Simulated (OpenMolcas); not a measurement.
**Multiconfigurational calculation, with input and output: Co³⁺**

Co³⁺, among 6 point charges of −1.2 e at 1.92 Å, octahedron (Oh), whose field is part of the energies. Computed at this level: state-averaged SS-CASPT2, IPEA shift 0.25, imaginary shift 0.1 hartree, closed shells 3s 3p correlated, active space 6 electrons in the shell 3d, basis ANO-RCC-VDZP, DKH2 scalar Hamiltonian, spin-orbit coupling by RASSI with atomic mean-field integrals (OpenMolcas).

## Log (extracts)
```
--- CASPT2 ---
Orbital specifications:
      -----------------------

      Symmetry species                           1   2
                                                ag  au
      Frozen orbitals                            2   3
      Inactive orbitals                          1   3
      Active orbitals                            5   0
      Secondary orbitals                         7  13
      Deleted orbitals                           0   0
      Number of basis functions                 15  19
Type of calculation                        SS-CASPT2
      Fock operator                              state-specific
      IPEA shift                                 0.25
      Real shift                                 0.00
      Imaginary shift                            0.10
      The input orbitals will be transformed to quasi-canonical
Reference energy:       -1395.8048296814
      E2 (Non-variational):      -0.3092451857
      Shift correction:          -0.0000816683
      E2 (Variational):          -0.3093268540
      Total energy:           -1396.1141565354
      Residual norm:              0.0000000919
      Reference weight:           0.95680
      Contributions to the CASPT2 correlation energy
      Active & Virtual Only:         -0.0937559230
      One Inactive Excited:          -0.1496199163
      Two Inactive Excited:          -0.0658693464
Reference energy:       -1395.8048296814
      E2 (Non-variational):      -0.3092462563
      Shift correction:          -0.0000816755
      E2 (Variational):          -0.3093279318
      Total energy:           -1396.1141576132
      Residual norm:              0.0000000930
      Reference weight:           0.95680
      Contributions to the CASPT2 correlation energy
      Active & Virtual Only:         -0.0937564118
      One Inactive Excited:          -0.1496204959
      Two Inactive Excited:          -0.0658693486
::    CASPT2 Root  1     Total energy:  -1396.11415654
::    CASPT2 Root  2     Total energy:  -1396.11415761
::    CASPT2 Root  3     Total energy:  -1396.11415714
::    CASPT2 Root  4     Total energy:  -1396.09959093
::    CASPT2 Root  5     Total energy:  -1396.09959018
--- CASPT2 ---
Orbital specifications:
      -----------------------

      Symmetry species                           1   2
                                                ag  au
      Frozen orbitals                            2   3
      Inactive orbitals                          1   3
      Active orbitals                            5   0
      Secondary orbitals                         7  13
      Deleted orbitals                           0   0
      Number of basis functions                 15  19
Type of calculation                        SS-CASPT2
      Fock operator                              state-specific
      IPEA shift                                 0.25
      Real shift                                 0.00
      Imaginary shift                            0.10
      The input orbitals will be transformed to quasi-canonical
Reference energy:       -1395.6919388741
      E2 (Non-variational):      -0.3137493994
      Shift correction:          -0.0000807084
      E2 (Variational):          -0.3138301078
      Total energy:           -1396.0057689819
      Residual norm:              0.0000003079
      Reference weight:           0.95646
      Contributions to the CASPT2 correlation energy
      Active & Virtual Only:         -0.0936372052
      One Inactive Excited:          -0.1577803532
      Two Inactive Excited:          -0.0623318410
Reference energy:       -1395.6919388741
      E2 (Non-variational):      -0.3144977447
      Shift correction:          -0.0000813098
      E2 (Variational):          -0.3145790545
      Total energy:           -1396.0065179286
      Residual norm:              0.0000002641
      Reference weight:           0.95623
      Contributions to the CASPT2 correlation energy
      Active & Virtual Only:         -0.0939243947
      One Inactive Excited:          -0.1581475863
      Two Inactive Excited:          -0.0624257637
::    CASPT2 Root  1     Total energy:  -1396.00576898
::    CASPT2 Root  2     Total energy:  -1396.00651793
::    CASPT2 Root  3     Total energy:  -1396.00642019
::    CASPT2 Root  4     Total energy:  -1396.00218739
::    CASPT2 Root  5     Total energy:  -1396.00245172
::    CASPT2 Root  6     Total energy:  -1396.00226222
::    CASPT2 Root  7     Total energy:  -1395.99880676
::    CASPT2 Root  8     Total energy:  -1395.99953520
::    CASPT2 Root  9     Total energy:  -1395.99946019
::    CASPT2 Root 10     Total energy:  -1395.99369080
::    CASPT2 Root 11     Total energy:  -1395.99336093
::    CASPT2 Root 12     Total energy:  -1395.99972972
::    CASPT2 Root 13     Total energy:  -1395.99972512
::    CASPT2 Root 14     Total energy:  -1395.99975428
::    CASPT2 Root 15     Total energy:  -1395.98941052
::    CASPT2 Root 16     Total energy:  -1395.98941949
::    CASPT2 Root 17     Total energy:  -1395.98927112
::    CASPT2 Root 18     Total energy:  -1395.98381278
::    CASPT2 Root 19     Total energy:  -1395.98375974
::    CASPT2 Root 20     Total energy:  -1395.98424326
::    CASPT2 Root 21     Total energy:  -1395.98653290
::    CASPT2 Root 22     Total energy:  -1395.97870418
::    CASPT2 Root 23     Total energy:  -1395.97869214
::    CASPT2 Root 24     Total energy:  -1395.97868658
::    CASPT2 Root 25     Total energy:  -1395.97014700
::    CASPT2 Root 26     Total energy:  -1395.97008876
::    CASPT2 Root 27     Total energy:  -1395.96435337
::    CASPT2 Root 28     Total energy:  -1395.96281855
::    CASPT2 Root 29     Total energy:  -1395.96280694
::    CASPT2 Root 30     Total energy:  -1395.96301896
--- CASPT2 ---
Orbital specifications:
      -----------------------

      Symmetry species                           1   2
                                                ag  au
      Frozen orbitals                            2   3
      Inactive orbitals                          1   3
      Active orbitals                            5   0
      Secondary orbitals                         7  13
      Deleted orbitals                           0   0
      Number of basis functions                 15  19
Type of calculation                        SS-CASPT2
      Fock operator                              state-specific
      IPEA shift                                 0.25
      Real shift                                 0.00
      Imaginary shift                            0.10
      The input orbitals will be transformed to quasi-canonical
Reference energy:       -1395.6422030957
      E2 (Non-variational):      -0.3097896847
      Shift correction:          -0.0000728657
      E2 (Variational):          -0.3098625503
      Total energy:           -1395.9520656460
      Residual norm:              0.0000000738
      Reference weight:           0.95846
      Contributions to the CASPT2 correlation energy
      Active & Virtual Only:         -0.0921726672
      One Inactive Excited:          -0.1549326241
      Two Inactive Excited:          -0.0626843934
Reference energy:       -1395.6362365220
      E2 (Non-variational):      -0.3145483774
      Shift correction:          -0.0000798891
      E2 (Variational):          -0.3146282665
      Total energy:           -1395.9508647885
      Residual norm:              0.0000001790
      Reference weight:           0.95655
      Contributions to the CASPT2 correlation energy
      Active & Virtual Only:         -0.0932772362
      One Inactive Excited:          -0.1606117047
      Two Inactive Excited:          -0.0606594365
::    CASPT2 Root  1     Total energy:  -1395.95206565
::    CASPT2 Root  2     Total energy:  -1395.95086479
::    CASPT2 Root  3     Total energy:  -1395.95065073
::    CASPT2 Root  4     Total energy:  -1395.95169317
::    CASPT2 Root  5     Total energy:  -1395.94527305
::    CASPT2 Root  6     Total energy:  -1395.94533285
::    CASPT2 Root  7     Total energy:  -1395.94532429
::    CASPT2 Root  8     Total energy:  -1395.93978175
::    CASPT2 Root  9     Total energy:  -1395.93973784
::    CASPT2 Root 10     Total energy:  -1395.93659695
::    CASPT2 Root 11     Total energy:  -1395.93565831
::    CASPT2 Root 12     Total energy:  -1395.93522131
::    CASPT2 Root 13     Total energy:  -1395.93565143
::    CASPT2 Root 14     Total energy:  -1395.94165499
::    CASPT2 Root 15     Total energy:  -1395.93757865
::    CASPT2 Root 16     Total energy:  -1395.93849225
::    CASPT2 Root 17     Total energy:  -1395.93752475
::    CASPT2 Root 18     Total energy:  -1395.93073926
::    CASPT2 Root 19     Total energy:  -1395.93076901
::    CASPT2 Root 20     Total energy:  -1395.92488386
::    CASPT2 Root 21     Total energy:  -1395.92497621
::    CASPT2 Root 22     Total energy:  -1395.92493239
::    CASPT2 Root 23     Total energy:  -1395.91337376
::    CASPT2 Root 24     Total energy:  -1395.91648210
::    CASPT2 Root 25     Total energy:  -1395.91659093
::    CASPT2 Root 26     Total energy:  -1395.91647861
::    CASPT2 Root 27     Total energy:  -1395.90249621
::    CASPT2 Root 28     Total energy:  -1395.90247024
::    CASPT2 Root 29     Total energy:  -1395.87312980
::    CASPT2 Root 30     Total energy:  -1395.86922507
```

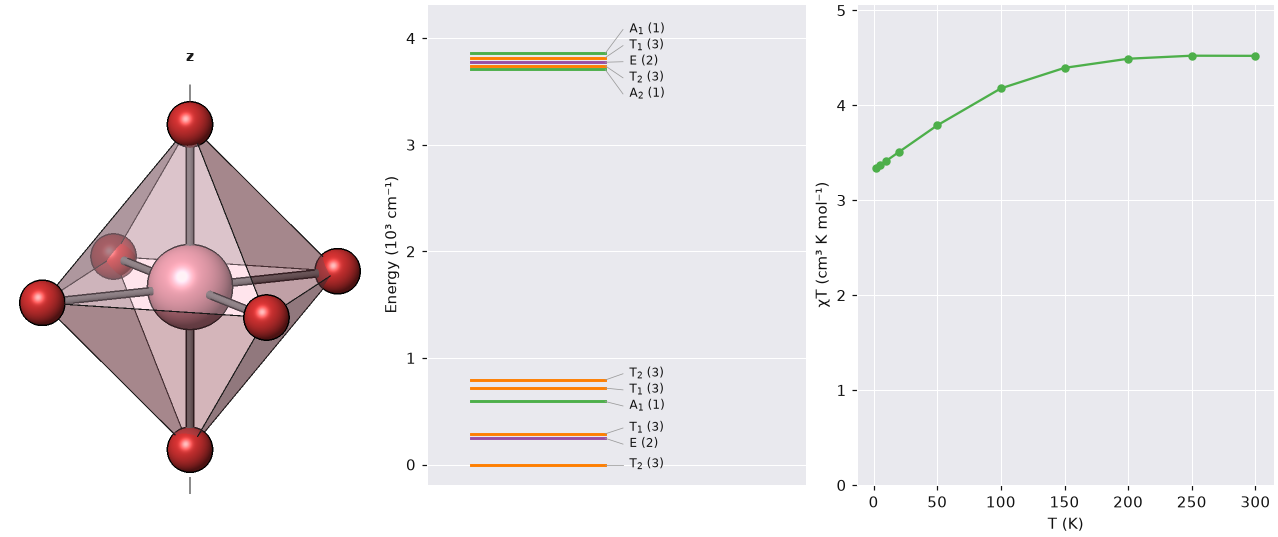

Co³⁺ (3d⁶) among 6 point charges of −1.2 e at 1.92 Å, arranged as: octahedron (Oh), with its levels and susceptibility. Labels give the representation in O, Td, D4 or D3 as the site allows (double group for half-integer spin) where it could be assigned and, in brackets, the degeneracy; spin-free states, where drawn, share the zero of the spin-orbit levels. Powder susceptibility by Van Vleck's formula. The ground level is T₂, 3-fold degenerate, 100 % from states of spin multiplicity 5. The next level lies at 246 cm⁻¹ (E). χT is 3.34 cm³ K mol⁻¹ at 2 K and 4.52 at 300 K, an effective moment of 6.01 μB.

## Input file
```
&GATEWAY
Coord
1

Co 0.0 0.0 0.0
Basis=ANO-RCC-VDZP
Group=XYZ
NoMove
AngMom=0.0 0.0 0.0
AMFI
XField
3 Angstrom 0
1.920000 0.000000 0.000000 -1.200000
0.000000 1.920000 0.000000 -1.200000
0.000000 0.000000 1.920000 -1.200000
&SEWARD
&RASSCF
FileOrb=start.orb
Symmetry=1
Spin=5
nActEl=6 0 0
Inactive=3 6
Ras2=5 0
CIRoot=5 5 1
SDav=5
CIMx=300
Iter=120 100
PrWF=0.3
OrbListing=Nothing
MaxOrb=0
>>> COPY $Project.JobIph JOB001
&RASSCF
FileOrb=start.orb
Symmetry=1
Spin=3
nActEl=6 0 0
Inactive=3 6
Ras2=5 0
CIRoot=45 45 1
SDav=45
CIMx=300
Iter=120 100
PrWF=0.3
OrbListing=Nothing
MaxOrb=0
>>> COPY $Project.JobIph JOB002
&RASSCF
FileOrb=start.orb
Symmetry=1
Spin=1
nActEl=6 0 0
Inactive=3 6
Ras2=5 0
CIRoot=50 50 1
SDav=50
CIMx=300
Iter=120 100
PrWF=0.3
OrbListing=Nothing
MaxOrb=0
>>> COPY $Project.JobIph JOB003
&RASSI
NrOfJobIphs=3 5 45 50
1 2 3 4 5
1 2 3 4 5 6 7 8 9 10 11 12 13 14 15 16 17 18 19 20 21 22 23 24 25 26 27
28 29 30 31 32 33 34 35 36 37 38 39 40 41 42 43 44 45
1 2 3 4 5 6 7 8 9 10 11 12 13 14 15 16 17 18 19 20 21 22 23 24 25 26 27
28 29 30 31 32 33 34 35 36 37 38 39 40 41 42 43 44 45 46 47 48 49 50
IphNames
JOB001
JOB002
JOB003
EJob
SpinOrbit
DIPRint=1.0
SOCoupling=1000.0
Subsets=2
Property=9
'ANGMOM' 1 'ANGMOM' 2 'ANGMOM' 3 'MLTPL  1' 1 'MLTPL  1' 2 'MLTPL  1' 3
'AMFI' 1 'AMFI' 2 'AMFI' 3
SOProperty=3
'ANGMOM' 1 'ANGMOM' 2 'ANGMOM' 3
>>> COPY JOB001 $Project.JobIph
&CASPT2
Multistate=5 1 2 3 4 5
NoMult
Frozen=2 3
IPEA=0.25
Imaginary=0.1
MaxIter=60
WThr=0.0 0.3 0.05
PrWF=0.5
NoMix
>>> COPY JOB002 $Project.JobIph
&CASPT2
Multistate=45 1 2 3 4 5 6 7 8 9 10 11 12 13 14 15 16 17 18 19 20 21 22
23 24 25 26 27 28 29 30 31 32 33 34 35 36 37 38 39 40 41 42 43 44 45
NoMult
Frozen=2 3
IPEA=0.25
Imaginary=0.1
MaxIter=60
WThr=0.0 0.3 0.05
PrWF=0.5
NoMix
>>> COPY JOB003 $Project.JobIph
&CASPT2
Multistate=50 1 2 3 4 5 6 7 8 9 10 11 12 13 14 15 16 17 18 19 20 21 22
23 24 25 26 27 28 29 30 31 32 33 34 35 36 37 38 39 40 41 42 43 44 45 46
47 48 49 50
NoMult
Frozen=2 3
IPEA=0.25
Imaginary=0.1
MaxIter=60
WThr=0.0 0.3 0.05
PrWF=0.5
NoMix
```

The file start.orb holds starting orbitals from an earlier step. A driver script formed the levels outside the program, from RASSI's spin-orbit matrix and the CASPT2 energies (for multi-state variants, the effective Hamiltonian), averaged over the components of each term or state. The log and the time are those of the CASPT2 step.

Launched with:
```bash
OMP_NUM_THREADS=1 MOLCAS_MEM=1689 MOLCAS_PROJECT=a pymolcas a.inp > a.log  # once for each step of the input, in one work folder
```

## Results in brief

| quantity | value |
| --- | --- |
| outcome | converged; degenerate states are split by up to 229 cm⁻¹ |
| energy of the lowest spin-free term | −1396.11416 hartree |
| energy of the lowest spin-orbit level | −1396.11663 hartree |
| CASPT2 correlation energy | −0.3093 hartree |
| largest spread among components of a term | 228.8 cm⁻¹ |
| lowest reference weight | 0.946 |
| hardware | 1 CPU thread, shared host |
| wall time | 6.6 s |

## Remarks

The components of ¹T1, which symmetry makes degenerate, are split by 229 cm⁻¹ in CASPT2, and those of 11 more by over 50 cm⁻¹. This is an artefact; the levels of such states rest on averages and are uncertain by about as much. Limits: point charges lack covalency, field too small at true ligand charges; small active space favours high spin, ground spin may be wrong.
